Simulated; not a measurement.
# TiSi2 with a Si vacancy: spectral function in the small cell's zone, part 3 of 4

Wanted: the spectral function A(k,E) of TiSi2 with a Si vacancy along the parent's path.

DFT, PBE, plane-wave PAW, default files, scalar-relativistic.

So far. Step 2 (The host crystal): The DOS rests on a finite mesh, so a small value at the Fermi level is uncertain. At the Fermi level the DOS is 1.35 states/eV a cell, and on the broadened curves Ti 3d holds 73 % of the total there.

## (4) Effective bands

The supercell folds the bands of 4 small cells together. Projecting each state on the small cell's wave vectors undoes that and gives the initial-state part of what angle-resolved photoemission maps, without matrix elements.

Input file input.yaml:

```yaml
crystal:
  lattice:
    - [-1.765105025, -6.759281535, 0.0]
    - [7.0604201, 0.0, 0.0]
    - [3.53021005, 0.0, 7.13034794]
  atoms:
    - { symbol: Ti, position: [0.1999856951, 0.9837212387, 0.1322805517] }
    - { symbol: Ti, position: [0.2031664603, 0.4892301596, 0.1236117266] }
    - { symbol: Ti, position: [0.1999856951, 0.2410017904, 0.6177194483] }
    - { symbol: Ti, position: [0.2031664603, 0.7378418862, 0.6263882734] }
    - { symbol: Ti, position: [0.7941589711, 0.261764987, 0.3737537634] }
    - { symbol: Ti, position: [0.7941589711, 0.7605187504, 0.3762462366] }
    - { symbol: Ti, position: [0.80137823, 0.5203642245, 0.875] }
    - { symbol: Ti, position: [0.7980155732, 0.0046945844, 0.875] }
    - { symbol: Si, position: [0.5018432886, 0.304220612, 0.1151825329] }
    - { symbol: Si, position: [0.5017677575, 0.8312753911, 0.1154979438] }
    - { symbol: Si, position: [0.5018432886, 0.5444031449, 0.6348174671] }
    - { symbol: Si, position: [0.5017677575, 0.0717733349, 0.6345020562] }
    - { symbol: Si, position: [0.4981912433, 0.931758405, 0.3856823675] }
    - { symbol: Si, position: [0.4981912433, 0.4424407725, 0.3643176325] }
    - { symbol: Si, position: [0.4998407185, 0.6873640917, 0.875] }
    - { symbol: Si, position: [0.873560411, 0.1573957569, 0.1195053945] }
    - { symbol: Si, position: [0.8844641406, 0.659851464, 0.1248053594] }
    - { symbol: Si, position: [0.873560411, 0.4019011515, 0.6304946055] }
    - { symbol: Si, position: [0.8844641406, 0.9096568234, 0.6251946406] }
    - { symbol: Si, position: [0.1150061949, 0.0927030482, 0.3724267345] }
    - { symbol: Si, position: [0.1150061949, 0.5901297826, 0.3775732655] }
    - { symbol: Si, position: [0.1282745321, 0.3370520135, 0.875] }
    - { symbol: Si, position: [0.1288322613, 0.8515939966, 0.875] }
kpoints:
  mp_grid: { grid: [4, 6, 6] }
scf:
  occupations: { method: fermi_dirac, width: 0.05 }
  n_extra_bands: 24
hamiltonian:
  xc: pbe
  pseudopotentials: { kind: paw }
output:
  forces: true
  stress: true
  dos:
    projected:
      site_lists:
        Ti: [0, 1, 2, 3, 4, 5, 6, 7]
        Si: [8, 9, 10, 11, 12, 13, 14, 15, 16, 17, 18, 19, 20, 21, 22]
    de: 0.05
    e_range: [-30, 12]
    method: { smearing: { sigma: 0.1, scheme: gaussian } }
  eigenstates:
    kpoints:
      - [0.0, 0.0, 0.0]
      - [-0.125, 0.0, 0.0]
      - [-0.25, 0.0, 0.0]
      - [-0.375, 0.0, 0.0]
      - [-0.5, 0.0, 0.0]
      - [0.470881, 0.116476, 0.058238]
      # [... 20 more points ...]
      - [0.0, 0.0, -0.125]
      - [-0.267048, 0.068192, -0.465904]
    e_range: [-9.0, 4.0]
    unfold: { supercell_matrix: [[0, -1, 0], [2, 2, 0], [1, 1, 2]] }
```

Launch:

```console
dft run input.yaml --threads 2 --pin off --max-ram 6144MiB --backend cpu --events-out ev --progress --plain --runs-dir out
```

Numbers of over 12 decimals in the logs are rounded to 6 here.

The log of the run:

```text
[...]
Crystal: 23 atoms, lattice volume = 340.284 Å³
Basis set: ecut = 420 eV, 6681 PW (Γ), exchange–correlation on 96×96×108 points (8 copies of the dense FFT grid, shifted against one another)
Bands: 102, of which v1, the nominal top of the filled ones, is band 78 counted from 1 (77 counted from 0)
Symmetry: 2 space group operations
[...]
k-points: 47 of 144 (time reversal used)
[...]
SCF iter   1: F=—  HF=-29546.793346 eV  |F-HF|=—  |Δ(HF+E_count)|=         —  Δρ=4.21e-3  dr2=1.05e-1  ethr=1.77e-3  ⟨swp⟩=6.6  Hψ=21356  notcnv=0  defer=85
[...]
SCF iter   7: F=-29546.781092 eV  HF=-29546.781092 eV  |F-HF|=3.34e-8  |Δ(HF+E_count)|=   1.72e-8  Δρ=3.49e-6  dr2=9.43e-8  ethr=6.41e-11  ⟨swp⟩=13.9  Hψ=21912  notcnv=0
SCF 1 converged in 7 iterations: F = -29546.781092 eV  dr2 = 9.43e-8
[...]
NSCF: frozen V_eff on 28 k-points
SCF converged after 7 iterations
Free energy (F): -29546.781092 eV
[...]
Internal energy: -29546.720143 eV  (E = F + TS)
E sigma→0 (E₀):  -29546.750618 eV
Entropy (-TS):   -0.060949 eV (-2.650 meV/atom)
Fermi energy:    12.052496 eV
[...]
--- Forces (eV/Å), atoms counted from 1 ---
  atom   1  Ti    -0.00048935    -0.00185918     0.00124385
  atom   2  Ti    -0.00131376    -0.00440626     0.00246938
  atom   3  Ti    -0.00048935    -0.00185918    -0.00124385
  atom   4  Ti    -0.00131376    -0.00440626    -0.00246938
  atom   5  Ti    -0.00027756    -0.00130656     0.00033488
  atom   6  Ti    -0.00027756    -0.00130656    -0.00033488
  atom   7  Ti     0.00138847     0.00399347     0.00000000
  atom   8  Ti     0.00109389     0.00572418     0.00000000
  atom   9  Si    -0.00045077    -0.00103411     0.00069591
  atom  10  Si     0.00008989    -0.00090540     0.00031661
  atom  11  Si    -0.00045077    -0.00103411    -0.00069591
  atom  12  Si     0.00008989    -0.00090540    -0.00031661
  atom  13  Si     0.00000684     0.00380969     0.00049116
  atom  14  Si     0.00000684     0.00380969    -0.00049116
  atom  15  Si    -0.00076153    -0.00091606     0.00000000
  atom  16  Si     0.00195885     0.00173041     0.00216856
  atom  17  Si    -0.00138296    -0.00123005     0.00093661
  atom  18  Si     0.00195885     0.00173041    -0.00216856
  atom  19  Si    -0.00138296    -0.00123005    -0.00093661
  atom  20  Si     0.00094079     0.00157054    -0.00153841
  atom  21  Si     0.00094079     0.00157054     0.00153841
  atom  22  Si     0.00142299    -0.00055915     0.00000000
  atom  23  Si    -0.00131305    -0.00104646     0.00000000
  max |Σ_I F_I| component: 6.58e-5 eV/Å
--- Stress (GPa, compression-positive) ---
       -0.034287       0.112036       0.000000
        0.112036      -0.326451       0.000000
        0.000000       0.000000      -0.261521
  P = ⅓ Tr σ = -0.2074 GPa (-2.074 kbar)
--- Band table (eV; the first three rows and the last of 47) ---
  k-point 0: bands = [... 74 lower, 10.9495, 11.2858, 11.7162, 12.5270, 12.7295, 12.8445, 13.1117, 13.2908, ... 20 higher]
  k-point 1: bands = [... 74 lower, 11.0833, 11.5148, 11.7315, 12.3984, 12.6058, 12.7806, 12.9323, 13.0260, ... 20 higher]
  k-point 2: bands = [... 74 lower, 11.5151, 11.7777, 11.9210, 12.0880, 12.4655, 12.6151, 12.6426, 12.7388, ... 20 higher]
  k-point 46: bands = [... 74 lower, 11.4660, 11.6792, 11.7938, 12.0330, 12.0698, 12.2443, 12.4479, 12.8461, ... 20 higher]
```

The job ended after 3 min (2 threads of Arm Neoverse V2, shared host; peak memory 1.6 GiB).

Numbers from this step:

```
pressure                                       : -0.2074 GPa
share of occupied states in no projected shell : 0.0169 of the occupied states in the window
DOS at the Fermi level                         : 7.333 states/eV/cell
```

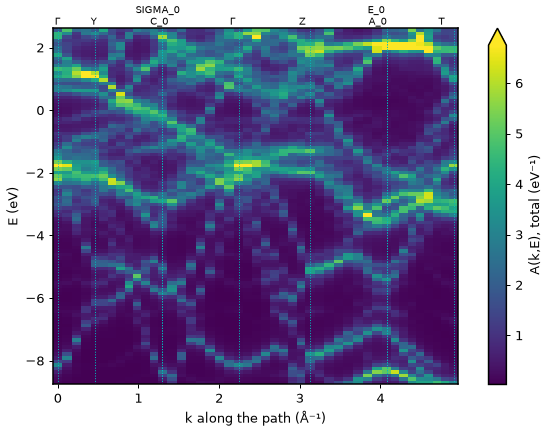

A(k,E), total over k along the path and E. Zero: Fermi level.

Peaks of A(k,E) at the labelled points: for each region the eleven nearest the zero at most, each over 6 % of that point's highest, and the highest may be left out; weight and spread sum the levels within three half widths or 0.3 eV, so near peaks share levels. Peaks of the spectral function, the first 40 of 85 rows:

| point | weight on | E (eV) | A (1/eV) | weight near the peak | rms spread of levels (eV) |
| --- | --- | --- | --- | --- | --- |
| Γ | total | -3.04 | 1.88 | 1.09 | 0.184 |
| Γ | total | -2.78 | 1.709 | 0.903 | 0.131 |
| Γ | total | -2.16 | 5.879 | 2.271 | 0.086 |
| Γ | total | -1.74 | 8.545 | 3.571 | 0.126 |
| Γ | total | -0.78 | 1.055 | 0.227 | 0 |
| Γ | total | -0.34 | 0.798 | 0.179 | 0 |
| Γ | total | 0.68 | 3.485 | 1.035 | 0.051 |
| Γ | total | 1.06 | 4.054 | 2.281 | 0.138 |
| Γ | total | 1.3 | 4.585 | 2.349 | 0.136 |
| Γ | total | 1.78 | 4.041 | 1.515 | 0.106 |
| Γ | total | 2.4 | 4.919 | 1.835 | 0.069 |
| Y | total | -4.9 | 2.618 | 0.978 | 0.074 |
| Y | total | -2.94 | 2.116 | 0.927 | 0.106 |
| Y | total | -2.74 | 1.913 | 1.115 | 0.146 |
| Y | total | -2.14 | 4.863 | 2.556 | 0.16 |
| Y | total | -1.66 | 3.653 | 1.52 | 0.097 |
| Y | total | -1.36 | 2.592 | 1.497 | 0.181 |
| Y | total | -0.8 | 2.745 | 0.85 | 0.034 |
| Y | total | -0.1 | 1.59 | 0.418 | 0.011 |
| Y | total | 0.62 | 3.702 | 1.126 | 0.059 |
| Y | total | 1.12 | 8.769 | 3.164 | 0.063 |
| Y | total | 2.46 | 3.211 | 1.21 | 0.087 |
| C_0 | total | -1.22 | 2.532 | 1.233 | 0.12 |
| C_0 | total | -1.06 | 2.573 | 1.394 | 0.144 |
| C_0 | total | -0.86 | 1.622 | 0.841 | 0.12 |
| C_0 | total | -0.16 | 4.461 | 2.401 | 0.142 |
| C_0 | total | 0.24 | 1.808 | 0.936 | 0.188 |
| C_0 | total | 0.54 | 2.141 | 0.943 | 0.16 |
| C_0 | total | 0.92 | 1.091 | 0.322 | 0.105 |
| C_0 | total | 1.58 | 3.318 | 1.988 | 0.133 |
| C_0 | total | 1.72 | 3.418 | 2.015 | 0.133 |
| C_0 | total | 1.86 | 3.546 | 2.248 | 0.18 |
| C_0 | total | 2.32 | 5.858 | 2.416 | 0.097 |
| SIGMA_0 | total | -1.22 | 2.532 | 1.233 | 0.12 |
| SIGMA_0 | total | -1.06 | 2.573 | 1.394 | 0.144 |
| SIGMA_0 | total | -0.86 | 1.622 | 0.841 | 0.12 |
| SIGMA_0 | total | -0.16 | 4.461 | 2.401 | 0.142 |
| SIGMA_0 | total | 0.24 | 1.808 | 0.936 | 0.188 |
| SIGMA_0 | total | 0.54 | 2.141 | 0.943 | 0.16 |
| SIGMA_0 | total | 0.92 | 1.091 | 0.322 | 0.105 |

The DOS has structure finer than the step of the table below, so its rows give means over 1 eV, whole bins alone (the curve runs from -14.1 to 2.27 eV). Peaks (eV: height): total -1.9: 18.2, 2.0: 29.6; Si 3p -7.0: 2.28, -4.8: 6.03, -2.2: 9.11, 1.8: 4.15; Ti 3d -1.8: 8.43, 2.0: 22.4; Si 3s -10.3: 3.68, -9.9: 3.31, -9.1: 2.93, -7.0: 3.42; Ti 4s -11.6: 0.870, -11.2: 0.792, -10.7: 0.828, 2.0: 0.752.

* holds the states left over by the projection beside any projected weight of its own. Table of DOS by E, zero at the Fermi level; means over each step; values in states/eV/cell:

| E (eV) | total | Si 3p | Ti 3d | Si 3s | Ti 4s | Ti 4p* |
| --- | --- | --- | --- | --- | --- | --- |
| -13 | 0.00455 | 8.3e-5 | 0 | 0.00236 | 0.00208 | 3.3e-6 |
| -12 | 1.57 | 0.171 | 0.00765 | 0.824 | 0.558 | 0.0104 |
| -11 | 3.49 | 0.730 | 0.0663 | 1.90 | 0.740 | 0.0462 |
| -10 | 5.14 | 1.38 | 0.252 | 2.98 | 0.450 | 0.0856 |
| -9 | 4.63 | 1.49 | 0.386 | 2.48 | 0.207 | 0.0673 |
| -8 | 4.60 | 1.59 | 0.512 | 2.23 | 0.208 | 0.0551 |
| -7 | 5.27 | 1.76 | 0.691 | 2.56 | 0.193 | 0.0710 |
| -6 | 4.67 | 1.97 | 0.641 | 1.66 | 0.339 | 0.0613 |
| -5 | 7.33 | 4.51 | 0.977 | 1.20 | 0.516 | 0.121 |
| -4 | 8.53 | 5.41 | 1.51 | 0.964 | 0.459 | 0.186 |
| -3 | 13.2 | 8.24 | 3.39 | 0.950 | 0.280 | 0.371 |
| -2 | 16.7 | 8.20 | 7.13 | 0.704 | 0.162 | 0.481 |
| -1 | 12.1 | 4.17 | 6.99 | 0.454 | 0.0839 | 0.435 |
| 0 | 8.33 | 1.74 | 5.95 | 0.185 | 0.0753 | 0.384 |
| 1 | 12.5 | 2.26 | 8.85 | 0.608 | 0.147 | 0.617 |

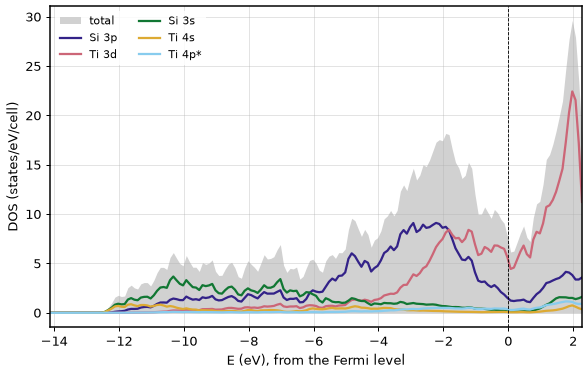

DOS against E.

Sums over each group's atoms; a table of it gives point samples, which can step over narrow peaks. Table of DOS of the group by E, zero at the Fermi level; values in states/eV:

| E (eV) | Si: Si 3p | Ti: Ti 3d | Si: Si 3s | Ti: Ti 4s |
| --- | --- | --- | --- | --- |
| -14 | 0 | 0 | 0 | 0 |
| -12 | 0.145 | 0.00600 | 0.871 | 0.647 |
| -10 | 1.39 | 0.256 | 2.96 | 0.415 |
| -8 | 1.70 | 0.544 | 2.31 | 0.242 |
| -6 | 2.13 | 0.708 | 1.79 | 0.408 |
| -4 | 5.04 | 1.44 | 0.934 | 0.443 |
| -2 | 8.71 | 7.67 | 0.687 | 0.163 |
| 0 | 1.51 | 5.48 | 0.156 | 0.0755 |
| 2 | 3.74 | 20.6 | 1.48 | 0.649 |

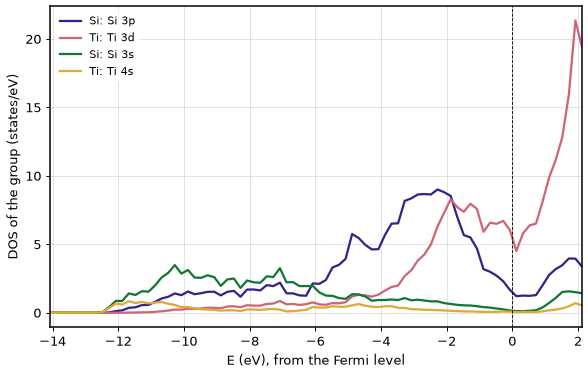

DOS of the group, plotted against E.

This run's widths, added to any smearing of the DOS itself: Gaussian 0.35 eV, Lorentzian 0.1 eV plus 0.08 an eV of depth. The intensity by binding energy, zero at the Fermi level; values in % of the maximum within 13 eV:

| binding energy (eV) | 21.2 eV | 150 eV | 1486.7 eV | 9251.7 eV |
| --- | --- | --- | --- | --- |
| -1 | 2.10 | 2.14 | 2.76 | 1.78 |
| 0 | 44.7 | 40.9 | 29.0 | 9.76 |
| 1 | 91.7 | 87.3 | 73.0 | 27.9 |
| 2 | 95.2 | 97.2 | 99.6 | 42.4 |
| 3 | 49.7 | 58.2 | 89.2 | 52.2 |
| 4 | 25.2 | 33.0 | 71.0 | 54.4 |
| 5 | 17.3 | 24.9 | 70.6 | 62.3 |
| 6 | 12.1 | 18.1 | 71.3 | 73.0 |
| 7 | 11.7 | 18.3 | 86.6 | 92.1 |
| 8 | 9.44 | 15.8 | 81.0 | 87.3 |
| 9 | 7.56 | 14.1 | 82.3 | 90.7 |
| 10 | 5.92 | 12.8 | 87.3 | 99.9 |
| 11 | 2.93 | 8.29 | 64.2 | 77.0 |
| 12 | - | 3.98 | 33.2 | 41.4 |
| 13 | - | 1.40 | 10.4 | 12.7 |
| 14 | - | 0.724 | 4.71 | 5.55 |

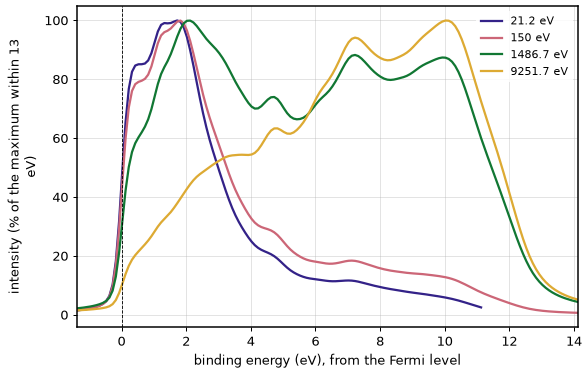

Intensity, plotted against binding energy.

Maxima picked by a test of local sharpness, so broad peaks and shoulders can be missing; peaks within 0.45 eV of a curve's cut are left out. Valence peaks, by row:

| photon energy (eV) | binding energy (eV) | height (% of the maximum within 13 eV) | main shell | its share (%) |
| --- | --- | --- | --- | --- |
| 21.2 | 1.75 | 100 | Ti 3d | 93.67 |
| 150 | 7.1 | 18.42 | Ti 3d | 39.33 |
| 150 | 1.8 | 100 | Ti 3d | 80.12 |
| 1487 | 9.95 | 87.42 | Si 3s | 85.55 |
| 1487 | 7.2 | 88.28 | Si 3s | 82.86 |
| 1487 | 4.7 | 74.06 | Si 3s | 52.25 |
| 1487 | 2.1 | 100 | Si 3p | 39.76 |
| 9252 | 10.05 | 100 | Si 3s | 87.89 |
| 9252 | 7.25 | 94.15 | Si 3s | 91.52 |
| 9252 | 4.8 | 63.4 | Si 3s | 72.66 |

Shapes are the site's partial DOS without matrix elements, which overweights lines from ligand s bands. Intensity against emission energy less the core level's binding energy, zero at the Fermi level; read off at these points; values in % of the unpolarised maximum:

| emission energy less the core level's binding energy (eV) | Ti L-alpha | Si K-beta | Si K-beta, E along x | Si K-beta, E along y | Si K-beta, E along z | Si L2,3 |
| --- | --- | --- | --- | --- | --- | --- |
| -14.0 | 0.304 | 1.37 | 1.21 | 1.34 | 1.56 | 4.51 |
| -13.0 | 0.435 | 2.26 | 1.95 | 2.22 | 2.61 | 10.3 |
| -12.0 | 0.759 | 4.81 | 4.06 | 4.77 | 5.59 | 34.2 |
| -11.0 | 1.70 | 9.96 | 7.80 | 10.3 | 11.7 | 70.3 |
| -10.0 | 3.55 | 15.6 | 11.5 | 15.2 | 20.0 | 99.9 |
| -9.0 | 5.34 | 18.5 | 15.2 | 14.9 | 25.4 | 93.6 |
| -8.0 | 7.32 | 21.4 | 17.9 | 18.7 | 27.6 | 89.9 |
| -7.0 | 9.38 | 24.3 | 19.6 | 25.8 | 27.6 | 95.5 |
| -6.0 | 10.3 | 31.3 | 30.6 | 32.9 | 30.4 | 69.7 |
| -5.0 | 14.7 | 52.9 | 54.4 | 53.9 | 50.4 | 51.6 |
| -4.0 | 23.3 | 69.4 | 74.8 | 68.9 | 64.6 | 42.0 |
| -3.0 | 47.5 | 94.9 | 109 | 87.1 | 88.3 | 40.2 |
| -2.4 | 73.7 | 99.9 | 119 | 98.0 | 82.7 | 35.6 |
| -2.2 | 83.9 | 98.7 | 118 | 99.3 | 79.0 | 33.3 |
| -2.0 | 92.4 | 95.3 | 113 | 97.7 | 75.5 | 30.7 |
| -1.5 | 100.0 | 78.0 | 84.4 | 84.1 | 65.6 | 25.2 |
| -1.0 | 94.3 | 57.2 | 57.0 | 63.3 | 51.2 | 20.8 |
| 0.0 | 47.7 | 20.9 | 21.0 | 21.4 | 19.7 | 6.29 |
| 1.0 | 3.70 | 5.00 | 5.26 | 5.13 | 4.57 | 1.19 |

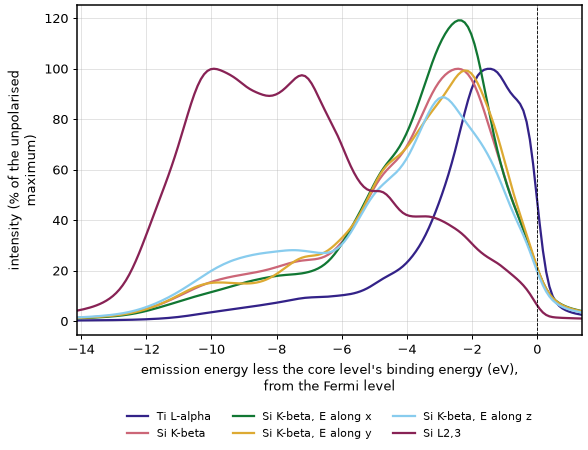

Intensity against emission energy less the core level's binding energy.

The spectra weight each projected shell by its atomic cross section (Dirac–Hartree–Slater) and angular factor, for unpolarised light with the analyser at 60° from the beam. Broadening, on top of any smearing of the DOS itself: a Gaussian of 0.35 eV and a Lorentzian of 0.1 eV plus 0.08 times the binding energy (full widths), Fermi edge at 20 K. Curves are cut 10 eV under the photon energy, above any shell that the free atom's threshold puts out of reach, or at the lower edge of the window: 11.2 eV at 21.2 eV, 14.2 eV at 150 eV, 14.2 eV at 1486.7 eV and 14.2 eV at 9251.7 eV. A star in tables and legends marks shells that hold the states left over by the projection (1.7 % of the filled ones), a stand-in for orbitals that the files don't project on. Dipole terms alone, which is rough above 3 keV; no background, satellites or final-state effects.

How the area divides among the shells (%):

| shell | 21.2 eV | 150 eV | 1486.7 eV | 9251.7 eV |
| --- | --- | --- | --- | --- |
| Si 3s | 3.4 | 12.3 | 60.3 | 81.5 |
| Si 3p | 8.3 | 21.7 | 20.2 | 4.8 |
| Ti 4s | 0.4 | 0.9 | 5.7 | 12.5 |
| Ti 3d | 87.8 | 64.9 | 13.1 | 0.9 |

Cross sections used, in Mb an electron:

| shell | 21.2 eV | 150 eV | 1486.7 eV | 9251.7 eV |
| --- | --- | --- | --- | --- |
| Si 3s | 0.13 | 0.041 | 5.3e-4 | 4.8e-6 |
| Si 3p | 0.15 | 0.034 | 8.8e-5 | 1.4e-7 |
| Ti 4s | 0.081 | 0.013 | 2.3e-4 | 3.3e-6 |
| Ti 3d | 2.5 | 0.16 | 9.2e-5 | 4.2e-8 |

The largest force component on a free atom is 0.006 eV/Å, so the atoms are at rest for these settings too. At the Fermi level the DOS is 7.33 states/eV a cell, and on the broadened curves Ti 3d holds 73 % of the total there.

(Part 3 of 4 ends here.)

[Logs are printed without paths, hosts, clocks, repeated set-up lines and the standing remarks that a program may print on its own settings, such as how far it seeks lower states.]

[Hosts, paths, dates, database ids (printed as entryN), source tags and the programs' standing remarks are cut or masked in the printed files.]

[Maps of the electrostatic potential energy from the program leave out the sawtooth potential of an applied field or a dipole correction, so their vacuum need not be flat; work functions include it.]
